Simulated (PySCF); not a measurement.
# 3-hydroxy-1-fluorobenzene: NMR shifts at several levels of theory, part 1 of 2

How much do the NMR shifts of 3-hydroxy-1-fluorobenzene (`Oc1cccc(F)c1`) depend on the level of theory, and what does each level cost?

Computed with PySCF 2.14.0, with density-fitted response routines of our own, on a single molecule in the gas phase. Atoms count from 0, in the outputs and in this text.

**The experiment to reproduce.**

G. Saielli, R. Bini, A. Bagno, Computational 19F NMR. 2. Organic compounds, RSC Adv. 2014, ESI (exp. from Berger-Braun-Kalinowski 1994 and Everett 1995) reports: 19F shift of F6 against CFCl3 (phase not stated) -112.2 ppm.

The results are compared with them further down.

### 1 The molecule as given

13 atoms, charge 0, multiplicity 1; geometry from: GFN2-xTB.

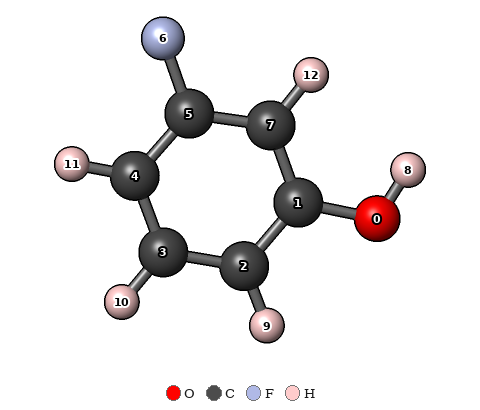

As it starts; oxygen red, carbon dark grey, fluorine light blue, hydrogen pink, atoms numbered.

### 2 Optimising the geometry at PBE0-D3(BJ)/def2-SVP

Job settings and geometry (Å):

```
{"job": {"xc": "PBE0", "basis": "def2-SVP", "d3": "d3bj", "grid": 1, "kind": "geom"}, "charge": 0, "multiplicity": 1}
O      2.477870    -0.315850     0.002532
C      1.130698    -0.165488     0.000442
C      0.338141    -1.311351     0.013651
C     -1.038138    -1.201733     0.012303
C     -1.652460     0.040215    -0.000977
C     -0.849617     1.163832    -0.015076
F     -1.425049     2.384921    -0.030046
C      0.530690     1.088254    -0.014648
H      2.909913     0.546997    -0.008322
H      0.823947    -2.273324     0.025960
H     -1.643574    -2.094634     0.021867
H     -2.724992     0.143438    -0.000512
H      1.118181     1.995210    -0.024901
```

Standard output:

```text
step   0  E = -405.97488025  max force = 0.016527
step   1  E = -405.97606479  max force = 0.002349
step   2  E = -405.97607065  max force = 0.001212
step   3  E = -405.97608304  max force = 0.000350
optimisation converged
```

Wall time 31 s (1 thread, shared host).

Relaxation path:

```
step  energy from step 0 (eV)  largest force component (eV/Å)
   0                   0.0000                          0.8499
   1                  -0.0322                          0.1208
   2                  -0.0324                          0.0623
   3                  -0.0327                          0.0180
```

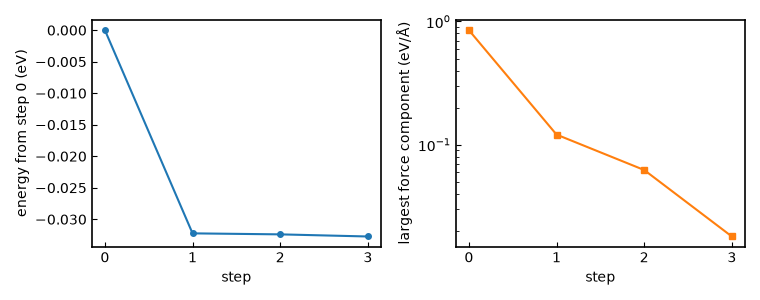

Energy and largest force along the relaxation.

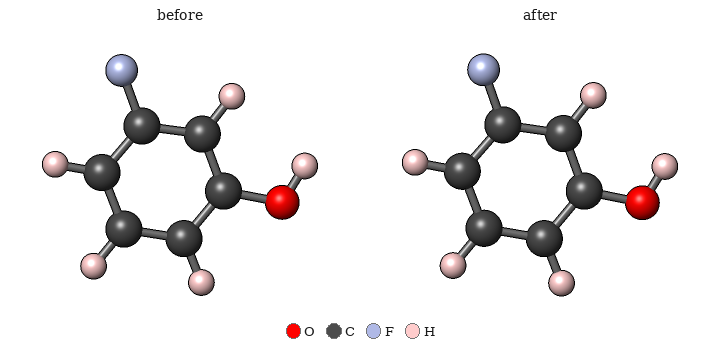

The geometry before (left) and after (right).

Close pairs (by a distance rule), those that changed most:

```csv
bond,before (Å),after (Å),change (Å)
C5–F6,1.350,1.332,-0.018
C3–H10,1.079,1.092,+0.013
C2–H9,1.078,1.091,+0.013
C4–H11,1.077,1.090,+0.013
C7–H12,1.081,1.093,+0.012
C3–C4,1.386,1.396,+0.010
C2–C3,1.381,1.390,+0.010
O0–C1,1.356,1.347,-0.008
```

The final coordinates are the input of the step that follows.

```csv
at the end point,value
point group (found at 0.08 Å tolerance),Cs
"rotational constants (GHz, main isotopes)","3.760, 1.801, 1.218"
dipole moment (D),0.97
```

### 3 NMR shieldings: B97-D/pcSseg-1

Job settings and geometry (Å):

```
{"job": {"kind": "nmr", "xc": "B97-D", "basis": "pcSseg-1", "pop": false}, "charge": 0, "multiplicity": 1}
O      2.367643    -0.232895    -0.002210
C      1.030675    -0.068642     0.008843
C      0.229300    -1.217101     0.023805
C     -1.154797    -1.087070     0.034607
C     -1.768084     0.166933     0.031345
C     -0.950536     1.288864     0.017322
F     -1.502709     2.501294     0.013250
C      0.436452     1.196988     0.006024
H      2.798307     0.628352    -0.011273
H      0.713283    -2.194600     0.026738
H     -1.775532    -1.985730     0.045771
H     -2.851906     0.285688     0.038930
H      1.031734     2.113124    -0.004884
```

Level: GIAO B97-D/pcSseg-1 NMR shielding, non-relativistic, gas phase.

Standard output:

```text
coarse grid: 11792 points
cycle   1  E = -406.1929348968  dE =  1.245e+00  |g| = 8.573e-01  |ddm| = 3.671e+00
cycle   2  E = -405.9252768378  dE =  2.677e-01  |g| = 1.465e+00  |ddm| = 2.157e+00
cycle   3  E = -406.3104110510  dE = -3.851e-01  |g| = 2.808e-01  |ddm| = 1.611e+00
cycle   4  E = -406.3301475024  dE = -1.974e-02  |g| = 7.340e-02  |ddm| = 3.391e-01
cycle   5  E = -406.3310932378  dE = -9.457e-04  |g| = 4.316e-02  |ddm| = 9.951e-02
cycle   6  E = -406.3315827740  dE = -4.895e-04  |g| = 9.947e-03  |ddm| = 4.945e-02
cycle   7  E = -406.3316051613  dE = -2.239e-05  |g| = 5.083e-03  |ddm| = 1.377e-02
cycle   8  E = -406.3316118327  dE = -6.671e-06  |g| = 9.117e-04  |ddm| = 4.668e-03
final grid: 116920 points
cycle   9  E = -406.3911857963  dE = -7.231e-05  |g| = 2.160e-02  |ddm| = 6.377e-02
cycle  10  E = -406.3909764127  dE =  2.094e-04  |g| = 4.189e-02  |ddm| = 5.239e-02
cycle  11  E = -406.3912572844  dE = -2.809e-04  |g| = 1.997e-03  |ddm| = 3.736e-02
cycle  12  E = -406.3912580173  dE = -7.329e-07  |g| = 9.582e-04  |ddm| = 2.524e-03
cycle  13  E = -406.3912582241  dE = -2.067e-07  |g| = 2.636e-04  |ddm| = 9.723e-04
cycle  14  E = -406.3912582414  dE = -1.735e-08  |g| = 9.431e-05  |ddm| = 3.391e-04
cycle  15  E = -406.3912582436  dE = -2.197e-09  |g| = 3.079e-05  |ddm| = 1.220e-04
cycle  16  E = -406.3912582438  dE = -2.188e-10  |g| = 7.264e-06  |ddm| = 3.398e-05
converged SCF energy = -406.3912582438

GIAO shielding tensors (ppm)
atom      isotropic    diamagn.    paramagn.     s11        s22        s33       span
  0 O      196.803     388.254    -191.452    146.263    213.304    230.840     84.577
  1 C       22.029     255.723    -233.693    -55.635      9.844    111.879    167.514
  2 C       70.545     252.675    -182.130     -8.039     59.442    160.231    168.270
  3 C       49.781     253.846    -204.066    -51.447     33.941    166.849    218.297
  4 C       73.671     256.058    -182.387     -2.721     63.445    160.289    163.010
  5 C       13.403     252.488    -239.084    -64.243     26.636     77.817    142.060
  6 F      273.153     478.065    -204.912    199.659    269.341    350.458    150.799
  7 C       80.398     259.196    -178.798     21.480     78.254    141.461    119.980
  8 H       27.559      31.964      -4.405     20.237     26.865     35.575     15.338
  9 H       24.916      30.651      -5.735     21.766     25.356     27.626      5.859
 10 H       24.371      30.086      -5.716     21.445     25.065     26.601      5.156
 11 H       25.023      29.747      -4.724     22.043     25.665     27.362      5.319
 12 H       25.466      31.762      -6.297     22.126     25.620     28.651      6.525
```

It took 24 s on 1 thread, shared host.

The references, computed at this level on geometries of the same kind, shield at (ppm): 1H TMS 31.41, 13C TMS 179.2, 19F CFCl3 154.8, 17O H2O 330.4. Their shielding less the atom's gives the shift. The references are single molecules in the gas phase, so shifts against H2O, NH3, PH3, H3PO4 or CFCl3 are not on the usual liquid scales and can be off by tens of ppm.

| atoms | environment | σ (ppm) | δ (ppm) | measured |
| --- | --- | --- | --- | --- |
| C5 | aromatic carbon bearing fluorine | 13.4 | 165.8 | – |
| C1 | aromatic carbon bearing oxygen | 22.0 | 157.1 | – |
| C3 | aromatic CH | 49.8 | 129.4 | – |
| C2 | aromatic CH | 70.5 | 108.6 | – |
| C4 | aromatic CH | 73.7 | 105.5 | – |
| C7 | aromatic CH | 80.4 | 98.8 | – |
| H10 | hydrogen on an aromatic CH | 24.37 | 7.04 | – |
| H9 | hydrogen on an aromatic CH | 24.92 | 6.49 | – |
| H11 | hydrogen on an aromatic CH | 25.02 | 6.39 | – |
| H12 | hydrogen on an aromatic CH | 25.47 | 5.94 | – |
| H8 | hydrogen on a phenol-type oxygen | 27.56 | 3.85 | – |
| O0 | phenol-type oxygen | 196.8 | 133.6 | – |
| F6 | aryl fluorine | 273.2 | -118.4 | -112.2 |

Measured values: G. Saielli, R. Bini, A. Bagno, Computational 19F NMR. 2. Organic compounds, RSC Adv. 2014, ESI (exp. from Berger-Braun-Kalinowski 1994 and Everett 1995), against CFCl3.

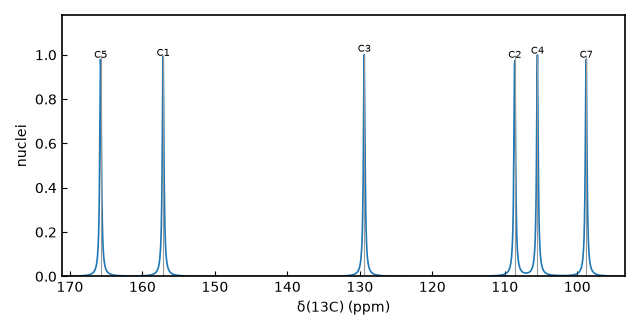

13C lines at the computed shifts, without couplings. Lines are broadened to a width of 0.27 ppm (Lorentzian).

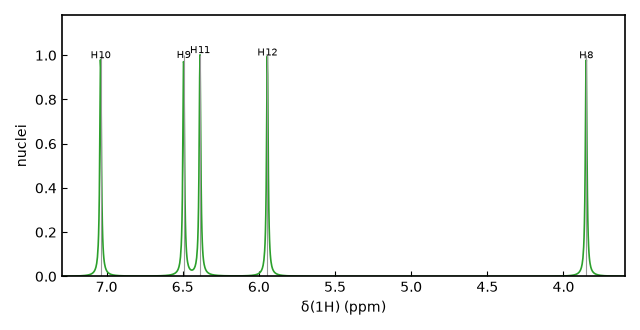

1H lines at the computed shifts, without couplings. Lines are broadened to a width of 0.01 ppm (Lorentzian).

### 4 NMR shieldings: B3LYP/pcSseg-1

The job, as its differences from that of step 3:

```diff
@@ -1,2 +1,2 @@
-{"job": {"kind": "nmr", "xc": "B97-D", "basis": "pcSseg-1", "pop": false}, "charge": 0, "multiplicity": 1}
+{"job": {"kind": "nmr", "xc": "B3LYP", "basis": "pcSseg-1", "pop": false}, "charge": 0, "multiplicity": 1}
 O      2.367643    -0.232895    -0.002210
```

Level: GIAO B3LYP/pcSseg-1 NMR shielding, non-relativistic, gas phase.

Standard output:

```text
coarse grid: 11792 points
cycle   1  E = -406.4923941286  dE =  1.433e+00  |g| = 7.644e-01  |ddm| = 3.600e+00
cycle   2  E = -406.3858083193  dE =  1.066e-01  |g| = 1.096e+00  |ddm| = 1.599e+00
cycle   3  E = -406.5932379813  dE = -2.074e-01  |g| = 1.544e-01  |ddm| = 1.050e+00
cycle   4  E = -406.5986645582  dE = -5.427e-03  |g| = 4.534e-02  |ddm| = 1.774e-01
cycle   5  E = -406.5991071627  dE = -4.426e-04  |g| = 1.734e-02  |ddm| = 5.028e-02
cycle   6  E = -406.5991792256  dE = -7.206e-05  |g| = 4.777e-03  |ddm| = 1.942e-02
cycle   7  E = -406.5991846337  dE = -5.408e-06  |g| = 1.854e-03  |ddm| = 5.961e-03
final grid: 116920 points
cycle   8  E = -406.6741308567  dE = -3.222e-05  |g| = 7.153e-03  |ddm| = 3.629e-02
cycle   9  E = -406.6741149661  dE =  1.589e-05  |g| = 1.144e-02  |ddm| = 1.533e-02
cycle  10  E = -406.6741418236  dE = -2.686e-05  |g| = 9.874e-04  |ddm| = 1.018e-02
cycle  11  E = -406.6741420193  dE = -1.957e-07  |g| = 2.197e-04  |ddm| = 9.797e-04
cycle  12  E = -406.6741420259  dE = -6.605e-09  |g| = 1.440e-04  |ddm| = 2.937e-04
cycle  13  E = -406.6741420311  dE = -5.175e-09  |g| = 2.337e-05  |ddm| = 1.488e-04
cycle  14  E = -406.6741420312  dE = -1.008e-10  |g| = 1.150e-05  |ddm| = 2.885e-05
converged SCF energy = -406.6741420312

GIAO shielding tensors (ppm)
atom      isotropic    diamagn.    paramagn.     s11        s22        s33       span
  0 O      202.870     388.600    -185.730    150.580    218.228    239.802     89.222
  1 C       13.998     255.248    -241.250    -74.637      2.809    113.821    188.458
  2 C       64.084     252.750    -188.666    -21.161     52.829    160.584    181.745
  3 C       41.994     254.329    -212.335    -67.450     24.934    168.499    235.949
  4 C       67.720     256.255    -188.535    -14.766     56.949    160.977    175.743
  5 C        6.050     252.292    -246.243    -83.295     22.137     79.307    162.602
  6 F      284.403     478.065    -193.661    209.839    286.156    357.215    147.376
  7 C       74.783     259.103    -184.320     10.626     72.099    141.625    130.999
  8 H       27.544      31.922      -4.378     19.827     26.816     35.989     16.162
  9 H       24.732      30.464      -5.732     21.397     25.145     27.652      6.255
 10 H       24.217      29.966      -5.748     21.194     24.845     26.613      5.419
 11 H       24.851      29.560      -4.709     21.686     25.512     27.355      5.669
 12 H       25.274      31.517      -6.243     21.748     25.411     28.663      6.915
```

It took 17 s on 1 thread, shared host.

Key values: δ C5 173.2, C1 165.2, C3 137.2, C2 115.2, H10 7.17, H9 6.65 ppm.

### 5 NMR shieldings: PBE0/STO-3G

The job, as its differences from that of step 4:

```diff
@@ -1,2 +1,2 @@
-{"job": {"kind": "nmr", "xc": "B3LYP", "basis": "pcSseg-1", "pop": false}, "charge": 0, "multiplicity": 1}
+{"job": {"kind": "nmr", "xc": "PBE0", "basis": "STO-3G", "pop": true}, "charge": 0, "multiplicity": 1}
 O      2.367643    -0.232895    -0.002210
```

Method: GIAO PBE0/STO-3G NMR shielding, non-relativistic, gas phase.

Standard output:

```text
coarse grid: 11792 points
cycle   1  E = -400.9328774891  dE =  1.750e+00  |g| = 5.339e-01  |ddm| = 5.202e+00
cycle   2  E = -400.9085907171  dE =  2.429e-02  |g| = 6.487e-01  |ddm| = 1.462e+00
cycle   3  E = -401.0272490343  dE = -1.187e-01  |g| = 8.080e-02  |ddm| = 8.337e-01
cycle   4  E = -401.0290838104  dE = -1.835e-03  |g| = 3.429e-02  |ddm| = 1.584e-01
cycle   5  E = -401.0294571373  dE = -3.733e-04  |g| = 6.400e-03  |ddm| = 5.497e-02
cycle   6  E = -401.0294695054  dE = -1.237e-05  |g| = 2.235e-03  |ddm| = 1.063e-02
cycle   7  E = -401.0294711753  dE = -1.670e-06  |g| = 2.834e-04  |ddm| = 3.408e-03
final grid: 116920 points
cycle   8  E = -400.9832541230  dE = -6.199e-06  |g| = 4.576e-03  |ddm| = 1.524e-02
cycle   9  E = -400.9832515781  dE =  2.545e-06  |g| = 5.365e-03  |ddm| = 1.351e-02
cycle  10  E = -400.9832608052  dE = -9.227e-06  |g| = 3.852e-04  |ddm| = 7.639e-03
cycle  11  E = -400.9832608522  dE = -4.701e-08  |g| = 1.075e-04  |ddm| = 6.599e-04
cycle  12  E = -400.9832608558  dE = -3.594e-09  |g| = 1.665e-05  |ddm| = 1.570e-04
cycle  13  E = -400.9832608559  dE = -5.105e-11  |g| = 1.302e-05  |ddm| = 4.178e-05
converged SCF energy = -400.9832608559

GIAO shielding tensors (ppm)
atom      isotropic    diamagn.    paramagn.     s11        s22        s33       span
  0 O      267.931     374.114    -106.184    206.712    279.114    317.966    111.254
  1 C      108.786     257.176    -148.390     64.442     81.172    180.743    116.301
  2 C      138.979     254.244    -115.265     76.993    120.755    219.188    142.195
  3 C      122.637     252.891    -130.254     46.012    102.744    219.157    173.145
  4 C      137.399     254.631    -117.232     69.737    121.578    220.884    151.147
  5 C      106.295     258.530    -152.234     66.858     83.679    168.349    101.491
  6 F      318.374     451.722    -133.348    222.532    237.205    495.386    272.854
  7 C      141.559     256.056    -114.497     79.417    132.750    212.508    133.091
  8 H       29.201      29.748      -0.547     23.025     28.193     36.384     13.360
  9 H       26.247      30.870      -4.623     21.470     27.891     29.381      7.911
 10 H       25.726      30.003      -4.277     21.918     27.524     27.737      5.819
 11 H       26.357      30.138      -3.781     22.324     27.498     29.248      6.924
 12 H       27.131      32.209      -5.077     22.966     28.785     29.644      6.678
```

Run time: 4 s. Hardware: 1 thread, shared host.

This run: δ C5 128.4, C1 125.9, C3 112.1, C4 97.3, H10 6.88, H9 6.36 ppm.

(Continued in part 2 of 2.)
